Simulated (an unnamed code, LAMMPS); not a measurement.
# A ladder of settings on Zn2+ BF4- in dimethoxyethane and tetrahydrofuran at 360 K (85 atoms)

One fixed geometry of Zn2+ BF4- in dimethoxyethane and tetrahydrofuran at 360 K (85 atoms) is solved on a ladder of settings. A setting counts as converged where the r.m.s. difference of forces stays under 1 % of the r.m.s. force.

Main program and level: unnamed code; Kohn-Sham DFT, PBE+D3(BJ), PAW (set soft_2), plane waves.

## (1) The structure

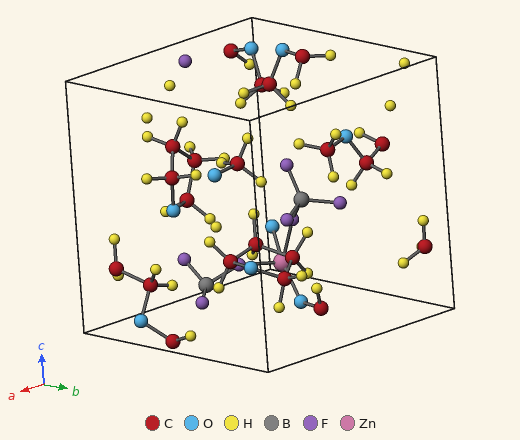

Start, viewed slightly off an axis; carbon red, oxygen blue, hydrogen yellow, boron grey, fluorine purple, zinc pink. Bonds to atoms that aren't drawn are left out. Some periodic images of atoms are drawn too.

The cell holds 85 atoms: 20 C, 8 O, 46 H, 2 B, 8 F and 1 Zn. Cell: a = 9.703 Å, b = 9.703 Å, c = 9.703 Å, α = 90.0°, β = 90.0°, γ = 90.0°. 3 dimethoxyethane, 2 tetrahydrofuran, 1 Zn2+, 2 BF4- placed at random, at 1.19 g/cm³; overlaps pushed apart, then 10 ps at 550 K with stiff harmonic cages for PF6 and BF4 with UFF radii; divalent ions of Li, Roberts, Chakravorty and Merz (J. Chem. Theory Comput. 9, 2733 (2013)); MMFF94 bonds, angles, torsions, charges and radii (Halgren, J. Comput. Chem. 17, 490 (1996)) in harmonic and 12-6 forms; charges of ions scaled by 0.8. Snapshot after 30 ps at 360 K and fixed volume.

Before any run, some limits are plain. The network of contacts between molecules at the start is that of the classical potential that made the cell, and needn't be the one that DFT or experiment would give. The density was typed from a rule of thumb and may lie off the real one at this temperature. The Brillouin zone is sampled at Γ only, in a cell whose shortest periodic width is 10 Å.

## (2) How the cell was made

A classical potential makes the cell.

This step: classical MD, stiff harmonic cages for PF6 and BF4 with UFF radii; divalent ions of Li, Roberts, Chakravorty and Merz (J. Chem. Theory Comput. 9, 2733 (2013)); MMFF94 bonds, angles, torsions, charges and radii (Halgren, J. Comput. Chem. 17, 490 (1996)) in harmonic and 12-6 forms; charges of ions scaled by 0.8 (LAMMPS 22 Jul 2025 - Update 4).

in.lmp reads:

```
# Zn2+ BF4- in dimethoxyethane and tetrahydrofuran
units real
atom_style full
boundary p p p
bond_style harmonic
angle_style harmonic
dihedral_style opls
improper_style harmonic
special_bonds lj 0 0 0.5 coul 0 0 0.75
read_data data.lmp
neigh_modify delay 0 every 1 check yes one 4000
comm_modify cutoff 12.0
timestep 0.5
thermo_style custom step time temp pe press density
thermo_modify norm yes
# push overlapping molecules apart
pair_style soft 2.6
pair_coeff * * 0.0
variable a equal ramp(1,60)
fix ad all adapt 1 pair soft a * * v_a
velocity all create 550 8910 mom yes dist gaussian
fix lim all nve/limit 0.03
fix lan all langevin 550 550 50 8911 zero yes
thermo 1000
run 3000 post no
unfix ad
pair_style lj/cut/coul/long 8.7
pair_modify mix arithmetic tail yes
pair_coeff 1 1 0.0678 3.3680   # C
pair_coeff 2 2 0.0763 3.0430   # O
pair_coeff 3 3 0.0216 2.5400   # H
pair_coeff 4 4 0.1800 3.6375   # B
pair_coeff 5 5 0.0500 2.9970   # F
pair_coeff 6 6 0.0035 2.2736   # Zn
# [... 18 lines left out ...]
compute msd all msd com yes
thermo 7500
fix md all nvt temp 360 360 100
run 30000 post no
print "== T360: mean square displacement over the hold $(c_msd[4]:%.2f) A^2"
unfix md
uncompute msd
write_dump all custom T360.dump id type xs ys zs modify sort id
```

Launch:

```console
lmp -in in.lmp -log none -nocite
```

Numbers of over 12 decimals in the logs are rounded to 6 here.

The program printed:

```text
LAMMPS (22 Jul 2025 - Update 4)
Reading data file ...
  orthogonal box = (0 0 0) to (9.70304 9.70304 9.70304)
  85 atoms
  orthogonal box = (0 0 0) to (9.70304 9.70304 9.70304)
  91 bonds
  128 angles
  129 dihedrals
WARNING: Bond/angle/dihedral extent > half of periodic box length
   Step          Time           Temp          PotEng         Press         Density
         0   0              550            0.54205235     1590.8251      1.1879984
      1000   500            515.92713      1.9990516      11967.077      1.1879984
      2000   1000           562.34465      1.9346412      14025.529      1.1879984
[... 45 lines left out ...]
5000 steps with 85 atoms
WARNING: Bond/angle/dihedral extent > half of periodic box length
   Step          Time           Temp          PotEng         Press         Density
[... 2 lines left out ...]
     30000   29000          405.42462     -3.3106665      33.457712      1.1879984
     37500   36500          386.55293     -3.3882306     -1175.8986      1.1879984
     45000   44000          345.74711     -3.2214884      1856.4734      1.1879984
     47000   46000          356.14651     -3.1914712      6961.2108      1.1879984
WARNING: Bond/angle/dihedral extent > half of periodic box length
30000 steps with 85 atoms
== T360: mean square displacement over the hold 10.20 A^2
```

The input also reads data.lmp (atoms, bonds and types; not printed here).

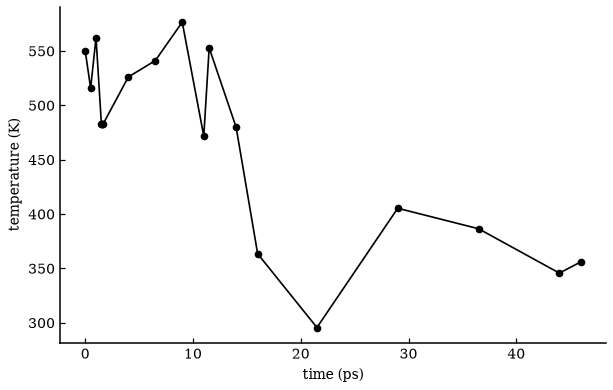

Temperature, plotted against time.

## (3) Plane-wave single point

The first run fixes the reference, at a cutoff of 420 eV.

input.yaml reads:

```yaml
crystal:
  lattice:
    - [9.70304, 0.0, 0.0]
    - [0.0, 9.70304, 0.0]
    - [0.0, 0.0, 9.70304]
  atoms:
    - { symbol: C, position: [0.10958, 0.97764, 0.27092] }
    - { symbol: O, position: [0.07472, 0.10715, 0.20583] }
    - { symbol: C, position: [0.94182, 0.14308, 0.26313] }
    - { symbol: C, position: [0.90223, 0.28314, 0.21108] }
    - { symbol: O, position: [0.99216, 0.31078, 0.09473] }
    - { symbol: C, position: [0.91439, 0.39642, 0.0072] }
    - { symbol: H, position: [0.11313, 0.9823, 0.37541] }
    - { symbol: H, position: [0.04635, 0.89512, 0.24138] }
    - { symbol: H, position: [0.20873, 0.95649, 0.22731] }
    - { symbol: H, position: [0.87203, 0.07695, 0.20896] }
    - { symbol: H, position: [0.92579, 0.12742, 0.37415] }
    - { symbol: H, position: [0.79825, 0.29346, 0.18437] }
    - { symbol: H, position: [0.93497, 0.35302, 0.29153] }
    - { symbol: H, position: [0.80809, 0.37096, 0.99272] }
    - { symbol: H, position: [0.96929, 0.40245, 0.91011] }
    - { symbol: H, position: [0.91768, 0.49986, 0.0458] }
    - { symbol: C, position: [0.3972, 0.78341, 0.69807] }
    - { symbol: O, position: [0.25211, 0.73669, 0.70677] }
    - { symbol: C, position: [0.18133, 0.76516, 0.58824] }
    - { symbol: C, position: [0.04135, 0.71234, 0.61947] }
    - { symbol: O, position: [0.9824, 0.76606, 0.74211] }
    - { symbol: C, position: [0.83486, 0.74054, 0.7469] }
    - { symbol: H, position: [0.4225, 0.86086, 0.77764] }
    - { symbol: H, position: [0.46106, 0.69521, 0.72357] }
    - { symbol: H, position: [0.41677, 0.82454, 0.60141] }
    - { symbol: H, position: [0.18441, 0.87573, 0.56342] }
    - { symbol: H, position: [0.2117, 0.70567, 0.49864] }
    - { symbol: H, position: [0.97166, 0.74163, 0.53046] }
    - { symbol: H, position: [0.048, 0.5974, 0.64748] }
    - { symbol: H, position: [0.80256, 0.7737, 0.84462] }
    - { symbol: H, position: [0.81262, 0.63049, 0.72762] }
    - { symbol: H, position: [0.77656, 0.80299, 0.66976] }
    - { symbol: C, position: [0.27742, 0.55615, 0.00239] }
    - { symbol: O, position: [0.24485, 0.41384, 0.99792] }
    - { symbol: C, position: [0.2781, 0.36265, 0.86263] }
    - { symbol: C, position: [0.19544, 0.23402, 0.81902] }
    - { symbol: O, position: [0.15897, 0.15244, 0.94114] }
    - { symbol: C, position: [0.12995, 0.00911, 0.90185] }
    - { symbol: H, position: [0.31991, 0.58557, 0.09673] }
    - { symbol: H, position: [0.35085, 0.58383, 0.91691] }
    - { symbol: H, position: [0.18075, 0.60957, 0.99102] }
    - { symbol: H, position: [0.24492, 0.43769, 0.78091] }
    - { symbol: H, position: [0.39052, 0.33673, 0.8516] }
    - { symbol: H, position: [0.09719, 0.24965, 0.76424] }
    - { symbol: H, position: [0.25884, 0.17714, 0.75361] }
    - { symbol: H, position: [0.22392, 0.96431, 0.85734] }
    - { symbol: H, position: [0.04605, 0.01767, 0.82901] }
    - { symbol: H, position: [0.10098, 0.92977, 0.98917] }
    - { symbol: C, position: [0.55039, 0.20719, 0.60425] }
    - { symbol: C, position: [0.6756, 0.22334, 0.69397] }
    - { symbol: C, position: [0.77154, 0.30761, 0.60642] }
    - { symbol: O, position: [0.74403, 0.27307, 0.46474] }
    - { symbol: C, position: [0.6089, 0.20945, 0.4615] }
    - { symbol: H, position: [0.48439, 0.11607, 0.62739] }
    - { symbol: H, position: [0.4818, 0.29852, 0.60969] }
    - { symbol: H, position: [0.66334, 0.27246, 0.7956] }
    - { symbol: H, position: [0.70357, 0.11762, 0.72389] }
    - { symbol: H, position: [0.87711, 0.27951, 0.6253] }
    - { symbol: H, position: [0.74493, 0.41313, 0.62779] }
    - { symbol: H, position: [0.6352, 0.11588, 0.40882] }
    - { symbol: H, position: [0.55784, 0.27534, 0.38538] }
    - { symbol: C, position: [0.63619, 0.6001, 0.3533] }
    - { symbol: C, position: [0.58485, 0.74281, 0.31092] }
    - { symbol: C, position: [0.70986, 0.82247, 0.27101] }
    - { symbol: O, position: [0.81779, 0.7553, 0.33034] }
    - { symbol: C, position: [0.78453, 0.61025, 0.32441] }
    - { symbol: H, position: [0.60917, 0.57317, 0.46367] }
    - { symbol: H, position: [0.58144, 0.51945, 0.2868] }
    - { symbol: H, position: [0.5043, 0.73449, 0.22647] }
    - { symbol: H, position: [0.53839, 0.78692, 0.40627] }
    - { symbol: H, position: [0.71579, 0.92428, 0.29945] }
    - { symbol: H, position: [0.73485, 0.80734, 0.16097] }
    - { symbol: H, position: [0.83363, 0.55478, 0.40638] }
    - { symbol: H, position: [0.81402, 0.5658, 0.22121] }
    - { symbol: B, position: [0.47747, 0.1431, 0.08129] }
    - { symbol: F, position: [0.34932, 0.19754, 0.1376] }
    - { symbol: F, position: [0.47288, 0.02804, 0.16354] }
    - { symbol: F, position: [0.58801, 0.23058, 0.05204] }
    - { symbol: F, position: [0.45107, 0.0901, 0.95528] }
    - { symbol: B, position: [0.2112, 0.42285, 0.39672] }
    - { symbol: F, position: [0.20918, 0.35331, 0.52234] }
    - { symbol: F, position: [0.17375, 0.32547, 0.29305] }
    - { symbol: F, position: [0.33654, 0.46674, 0.35452] }
    - { symbol: F, position: [0.10784, 0.52546, 0.37315] }
    - { symbol: Zn, position: [0.16398, 0.24334, 0.10797] }
kpoints:
  mp_grid: { grid: [1, 1, 1] }
hamiltonian:
  xc: pbe
  dispersion: d3bj
scf:
  occupations: { method: fixed }
output:
  forces: true
  stress: true
  populations: true
  dos:
    method: { smearing: { sigma: 0.1 } }
    de: 0.1
    projected: { site_lists: { B: [B], C: [C], F: [F], H: [H], O: [O] } }
  eigenvalues: true
  write_density: true
  write_potential: true
  volumetric_format: npy
  elf: true
```

Launch:

```console
dft run input.yaml --threads 4 --pin off --max-ram 8192MiB --backend cpu --events-out ev --progress --plain --runs-dir out
```

The program printed:

```text
Engine: dft, aarch64-unknown-linux-gnu
Pseudopotentials: kind: paw
Pseudopotential: C, paw, valence charge 4, recommended cutoff 420 eV (normal), C.paw
Pseudopotential: O, paw, valence charge 6, recommended cutoff 420 eV (normal), O.paw
Pseudopotential: H, paw, valence charge 1, recommended cutoff 420 eV (normal), H.paw
Pseudopotential: B, paw, valence charge 3, recommended cutoff 420 eV (normal), B.paw
Pseudopotential: F, paw, valence charge 7, recommended cutoff 420 eV (normal), F.paw
Pseudopotential: Zn, paw, valence charge 12, recommended cutoff 420 eV (normal), Zn.paw
[... 5 lines on functional and potentials left out ...]
Crystal: 85 atoms, lattice volume = 913.531 Å³
Basis set: ecut = 420 eV, 17845 PW (Γ), exchange–correlation on 144×144×144 points (8 copies of the dense FFT grid, shifted against one another)
Bands: 209, of which v1, the nominal top of the filled ones, is band 124 counted from 1 (123 counted from 0)
Symmetry: 1 space group operations
Space group: P1 (ITA 1), of the structure as read, at distance tolerance 9.7e-5 Å
k-points: 1
[... 13 lines on functional and potentials left out ...]
Initial density: superposition of atomic densities (neutral atoms: chi_scale 0, normalization atom), corrected by the library's trained network
Initial wavefunctions: pseudopotential atomic-orbital guess
Functional: x = pbe(κ = 0.804, μ = 0.219515), c = pbe(β = 0.066725)
SCF iter   1: F=—  HF=-20393.123361 eV  |F-HF|=—  |Δ(HF+E_count)|=         —  Δρ=5.79e-3  dr2=4.52e-1  ethr=1.77e-3  ⟨swp⟩=5.0  Hψ=728  notcnv=0  defer=83
preconditioner: auto → Resta (q_TF=auto, 2.195 Å⁻¹)  ε∞=2.4  [insulator: Δε(μ)=4.628 eV  Ē_g=16.470 eV  n_scr=170 (ndim 8)  ℏωp=19.2 eV  f_vac=0.302  ε∞_Penn≈2.4]
SCF iter   2: F=—  HF=-20393.023754 eV  |F-HF|=—  |Δ(HF+E_count)|=   9.96e-2  Δρ=3.08e-3  dr2=1.08e-1  ethr=1.82e-4  ⟨swp⟩=2.0  Hψ=266  notcnv=0  defer=83
SCF iter   3: F=—  HF=-20393.008387 eV  |F-HF|=—  |Δ(HF+E_count)|=   1.54e-2  Δρ=1.52e-3  dr2=3.03e-2  ethr=4.34e-5  ⟨swp⟩=3.0  Hψ=246  notcnv=0  defer=83
SCF iter   4: F=—  HF=-20393.001955 eV  |F-HF|=—  |Δ(HF+E_count)|=   6.43e-3  Δρ=4.74e-4  dr2=3.03e-3  ethr=1.22e-5  ⟨swp⟩=3.0  Hψ=246  notcnv=0  defer=83
SCF iter   5: F=—  HF=-20393.001559 eV  |F-HF|=—  |Δ(HF+E_count)|=   3.96e-4  Δρ=2.28e-4  dr2=4.46e-4  ethr=1.22e-6  ⟨swp⟩=2.0  Hψ=300  notcnv=0  defer=83
SCF iter   6: F=—  HF=-20393.001456 eV  |F-HF|=—  |Δ(HF+E_count)|=   1.03e-4  Δρ=1.02e-4  dr2=7.07e-5  ethr=1.80e-7  ⟨swp⟩=2.0  Hψ=256  notcnv=0  defer=83
SCF iter   7: F=—  HF=-20393.002394 eV  |F-HF|=—  |Δ(HF+E_count)|=   9.38e-4  Δρ=3.20e-5  dr2=9.01e-6  ethr=2.85e-8  ⟨swp⟩=2.0  Hψ=244  notcnv=0  defer=83
SCF iter   8: F=—  HF=-20393.002394 eV  |F-HF|=—  |Δ(HF+E_count)|=   2.13e-7  Δρ=1.27e-5  dr2=1.37e-6  ethr=3.63e-9  ⟨swp⟩=2.0  Hψ=240  notcnv=0  defer=83
SCF iter   9: F=—  HF=-20393.002394 eV  |F-HF|=—  |Δ(HF+E_count)|=   5.48e-9  Δρ=5.17e-6  dr2=2.16e-7  ethr=5.51e-10  ⟨swp⟩=2.0  Hψ=254  notcnv=0  defer=83
SCF iter  10: F=-20393.002394 eV  HF=-20393.002394 eV  |F-HF|=1.35e-10  |Δ(HF+E_count)|=  7.53e-10  Δρ=1.57e-6  dr2=2.38e-8  ethr=4.03e-11  ⟨swp⟩=23.0  Hψ=2054  notcnv=0
SCF 1 converged in 10 iterations: F = -20393.002394 eV  dr2 = 2.38e-8
  greatest PAW one-centre occupation: 0.994 electrons in one spin orbital (limit 2), on the Zn atom at site 84 (counted from 0), in its partial waves of l = 2
WARN: The input density's exchange-correlation potential varies sharply where the density is thin. Do not read a vacuum level from v_tot or v_xc, or from such a field of the output density. On a cell that repeats whose density bears no net charge and no dipole along the vacuum's axis use v_es (v_loc + v_h of the components); [...]
SCF converged after 10 iterations
Free energy (F): -20393.002394 eV
Harris-Foulkes:  -20393.002394 eV  (|F-HF|=1.35e-10)
Internal energy: -20393.002394 eV  (E = F + TS)
E sigma→0 (E₀):  -20393.002394 eV
Fermi energy:    -0.607842 eV
--- Per-component energies (eV) ---
  E_band       = -2090.945911
  E_kinetic    = 5785.542043
  E_local      = -28532.362821  (includes V_loc(G=0)·N_el)
  E_nonlocal   = 2246.051908
  E_hartree    = 11621.066900
  E_xc         = -2807.100585
  E_vxc        = -3425.627884  (∫ρ·V_xc dr)
  E_paw        = -6882.456045  (= ΣΔE_a)
  E_vpaw       = -1406.657096  (= ΣTr[D̂ρ^β])
  E_aug_tail   = -0.027684  (compensation charges beyond the density's cutoff)
  E_ewald      = -1819.849380
  E_disp       = -3.866729  (pairwise vdW)
  E_smearing   = -0.000000  (= −TS)
  E_closure    = 0.000000  (closes the sum)
  Σ components = -20393.002394   (vs F -20393.002394, Δ=0.00e0)
--- Forces (eV/Å), atoms counted from 1 ---
  atom   1  C      1.68801951     0.73318519    -3.31357661
  atom   2  O     -2.14930234    -2.98453260     3.27500961
  atom   3  C     -1.03427199    -0.37390095    -1.42318278
  atom   4  C      2.91614629     0.31080753     2.03654624
  atom   5  O     -5.10966157     0.98548199    -0.18379409
  atom   6  C      1.44179304     1.22776850    -1.32107030
  atom   7  H      0.14936689     0.56794091     3.21189091
  atom   8  H     -1.58851831    -1.06718491    -0.60584450
  atom   9  H      1.05886759    -0.35892758     0.10252689
  atom  10  H     -0.71176304    -1.17731841    -0.08570941
  atom  11  H      0.61853421     0.25685698    -0.06658097
  atom  12  H     -1.55306975     0.01124855    -0.38471219
  atom  13  H     -0.41566987     0.82406531     0.10776098
  atom  14  H     -0.70243603    -0.83317494    -0.04988925
[...]
atom  84  F      0.33037290     0.13093231     1.07588142
  atom  85  Zn     2.87624290     1.44085179     0.29864417
  max |Σ_I F_I| component: 4.03e-5 eV/Å
--- Stress (GPa, compression-positive) ---
        5.424689      -1.404289       1.400011
       -1.404287       4.236891       1.522780
        1.400012       1.522783       4.354305
  P = ⅓ Tr σ = 4.6720 GPa (46.720 kbar)
--- Band table (eV) ---
  k-point 0: bands = ["-25.2691", "-25.0188", "-24.1747", "-23.6392", [... 193 levels ...], "10.7560", "10.8338", "10.8966", "10.9304", "11.0127", "11.0796", "11.1055", "11.2212", "11.3187", "11.4171", "11.5186", "11.5785"]
--- Löwdin populations: 85 sites ---
  site symbol       q [e]
     0      C      4.2704
     1      O      6.3985
     2      C      4.0755
[...]
84     Zn     10.4174
  spilling = 0.011932 (of n_electrons = 248.000000)
```

Wall time 8.1 s (4 threads of Arm Neoverse V2, shared host); peak memory 1 GiB.

The program notes that the exchange-correlation potential is rough where the density is thin.

The run gave:

| Quantity | Value |
| --- | --- |
| free energy | -20393.0024 eV |
| free energy per atom | -239.9177 eV/atom |
| SCF cycles | 10 |
| pressure | 4.672 GPa |
| r.m.s. force component | 1.151 eV/Å |
| longest force | 5.207 eV/Å |
| Fermi energy | -0.6078 eV |
| gap (highest filled to lowest empty level) | 4.249 eV |
| spilling of the projection | 0.01193 |

The r.m.s. force component of 1.2 eV/Å and the pressure of 4.7 GPa set the scale for the differences below.

## (4) Functional BLYP+D3(BJ)

BLYP pairs Becke exchange with LYP correlation, a common choice for molecules and liquids; it tends to underbind solids. Besides, the parameters of the dispersion term change with the functional.

This step: Kohn-Sham DFT, BLYP+D3(BJ), PAW (set soft_2), plane waves (unnamed code).

input.yaml, the sections that differ from step 3:

```yaml
hamiltonian:
  xc: blyp
  dispersion: d3bj
output:
  forces: true
  stress: true
  populations: true
  dos:
    method: { smearing: { sigma: 0.08 } }
    de: 0.1
    projected: { site_lists: { B: [B], C: [C], F: [F], H: [H], O: [O] } }
  eigenvalues: true
# crystal, kpoints, scf: as in step 3
```

The program printed:

```text
[...]
Crystal: 85 atoms, lattice volume = 913.531 Å³
Basis set: ecut = 420 eV, 17845 PW (Γ), exchange–correlation on 144×144×144 points (8 copies of the dense FFT grid, shifted against one another)
Bands: 209, of which v1, the nominal top of the filled ones, is band 124 counted from 1 (123 counted from 0)
Symmetry: 1 space group operations
[...]
k-points: 1
[...]
SCF iter   1: F=—  HF=-20458.366869 eV  |F-HF|=—  |Δ(HF+E_count)|=         —  Δρ=1.17e-2  dr2=9.46e-1  ethr=1.77e-3  ⟨swp⟩=5.0  Hψ=718  notcnv=0  defer=83
[...]
SCF iter   9: F=—  HF=-20458.058368 eV  |F-HF|=—  |Δ(HF+E_count)|=   1.55e-6  Δρ=5.27e-6  dr2=3.05e-7  ethr=1.01e-9  ⟨swp⟩=2.0  Hψ=246  notcnv=0  defer=83
SCF iter  10: F=-20458.058369 eV  HF=-20458.058369 eV  |F-HF|=3.58e-8  |Δ(HF+E_count)|=   4.61e-7  Δρ=2.24e-6  dr2=4.55e-8  ethr=4.03e-11  ⟨swp⟩=18.0  Hψ=1575  notcnv=0
SCF 1 converged in 10 iterations: F = -20458.058369 eV  dr2 = 4.55e-8
[...]
SCF converged after 10 iterations
Free energy (F): -20458.058369 eV
[...]
Internal energy: -20458.058369 eV  (E = F + TS)
E sigma→0 (E₀):  -20458.058369 eV
Fermi energy:    -0.466013 eV
[...]
Σ components = -20458.058369   (vs F -20458.058369, Δ=0.00e0)
--- Forces (eV/Å), atoms counted from 1 ---
  atom   1  C      1.89018706     0.30881942    -3.14500834
  atom   2  O     -2.09844650    -3.03235402     3.25136552
  atom   3  C     -1.44009474    -0.49454845    -1.27544048
  atom   4  C      2.60348226     0.46471141     2.37504426
[...]
atom  85  Zn     2.97993689     1.48622248     0.31270879
  max |Σ_I F_I| component: 1.13e-4 eV/Å
--- Stress (GPa, compression-positive) ---
        5.893573      -1.290071       1.333894
       -1.290074       4.582401       1.396418
        1.333892       1.396412       4.510100
  P = ⅓ Tr σ = 4.9954 GPa (49.954 kbar)
--- Band table (eV) ---
[...]
--- Löwdin populations: 85 sites ---
  site symbol       q [e]
     0      C      4.2462
     1      O      6.4080
     2      C      4.0559
[...]
84     Zn     10.4161
  spilling = 0.012205 (of n_electrons = 248.000000)
```

Run time: 7.8 s. Hardware: 4 threads; peak memory 1 GiB.

Forces differ from the reference by 141 meV/Å r.m.s., 12 % of their size; the pressure by +0.32 GPa and the gap by +0.089 eV.

[end of part 1 of 4]

[Logs are printed without paths, hosts, clocks, repeated set-up lines and the standing remarks that a program may print on its own settings, such as how far it seeks lower states.]

[Hosts, paths, dates, database ids (printed as entryN), source tags and the programs' standing remarks are cut or masked in the printed files.]

[The MMFF94 radii named for the starting cell were scaled by 0.96; in molecules described by MMFF94, hydrogen bound to N, O or S took a small fixed 12-6 site in their place.]
